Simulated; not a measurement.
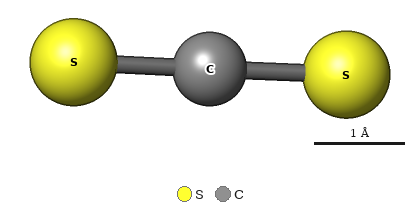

Fig. 1: The structure (ball-and-stick view, seen at an oblique angle). Bond lengths as drawn: C–S 1.54 to 1.55 Å.

# Single-point calculation, with input and output: CS$_{2}$

- system: CS$_{2}$
- method: RKS wB97M-V/def2-TZVPPD

The input adds 4 ghost centres (basis functions without nuclei or electrons, not drawn) at the places of a partner molecule, so the energy is that in the basis of the pair. The geometry: rigid move from PBE0-D4/def2-TZVP.

**Input file**
```yaml
crystal:
  periodic: [false, false, false]
  atoms:
    - {symbol: S, position_ang: [1.105048, -1.030388, 1.611472]}
    - {symbol: C, position_ang: [-0.011994, -0.042337, 2.039732]}
    - {symbol: S, position_ang: [-1.120935, 0.938584, 2.479880]}
basis:
  gaussian:
    orbitals: "def2-TZVPPD.json"
    ghost_atoms:
      - {symbol: C, position_ang: [0.011610, 0.033712, -1.679075]}
      - {symbol: O, position_ang: [-0.771787, 0.597725, -0.973518]}
      - {symbol: H, position_ang: [-0.012785, 0.137830, -2.782505]}
      - {symbol: H, position_ang: [0.803437, -0.622652, -1.266124]}
hamiltonian: {xc: {name: wB97M-V}}
```

Run as:
```bash
dft run in.yaml --threads 4 --pin off --events-out ev --progress --plain --max-ram 9574MiB
```

**Output**
```
Functional definition: wB97M-V
  name "wB97M-V"
  cite "Mardirossian & Head-Gordon, J. Chem. Phys. 144, 214110 (2016) doi:10.1063/1.4952647"
  cite "Becke, J. Chem. Phys. 107, 8554 (1997) doi:10.1063/1.475007"
  cite "Vydrov & Van Voorhis, J. Chem. Phys. 133, 244103 (2010) doi:10.1063/1.3521275"
  # Of w^i u^j: cxij and so on, Table III.
  parameter omega = 0.3/bohr
  parameter cx = 0.15
  parameter cx01 = 1.007
  parameter cx10 = 0.259
  parameter css00 = 0.443
  parameter css04 = -1.437
  parameter css10 = -4.535
  parameter css20 = -3.390
  parameter css43 = 4.278
  parameter cos00 = 1.000
  parameter cos10 = 1.358
  parameter cos20 = 2.924
  parameter cos21 = -8.812
  parameter cos60 = -1.390
  parameter cos61 = 9.142
  parameter b = 6.0
  parameter c = 0.01
  gx(w, u) = 1 - cx + cx01*u + cx10*w
  gss(w, u) = css00 + css04*u^4 + css10*w + css20*w^2 + css43*w^4*u^3
  gos(w, u) = cos00 + cos10*w + (cos20 + cos21*u)*w^2 + (cos60 + cos61*u)*w^6
  exchange = spin_sum(e_x_unif_sr(omega)*gx(b97_w, b97_u_x)) + cx*exact_x_sr(omega) + exact_x_lr(omega)
  correlation = spin_sum(e_c_pw_mod_same_spin*gss(b97_w, b97_u_same))
      + integral(e_c_pw_mod_opposite_spin*gos(b97_w_opposite, b97_u_opposite)) + vv10(b, c)
1252 factors; their error is unknown
313 factors; integrals over basis functions are off by at most 3.9e-5 eV
mean field evaluation 1: about -22706.9826 eV, gradient 1.1e1 eV
mean field evaluation 2: about -22707.1673 eV, gradient 6.3e0 eV
mean field evaluation 4: about -22707.2539 eV, gradient 6.5e-1 eV
mean field evaluation 8: about -22707.2848 eV, gradient 1.7e-2 eV
mean field -22707.28483205 eV, -834.4773260272 hartree, gradient 2.3e-5 eV, S^2 0.000000; 0 other end points of the search recorded, 0 dependent functions left out
reference -22707.28491197 eV, -834.4773289645 hartree; 19, 19 occupied and 231, 231 virtual orbitals, 1252 factors
Total energy: -22707.28491197 eV, -834.4773289645 hartree
```

**Summary**

- outcome: converged
- total energy: −22707.2849 eV
- SCF solution under orbital rotations: stable
- hardware: 4 threads of Arm Neoverse V1, 23 GiB of memory available, shared host
- wall time: 8.5 s (CPU time 29 s)
- peak memory: 0.66 GiB
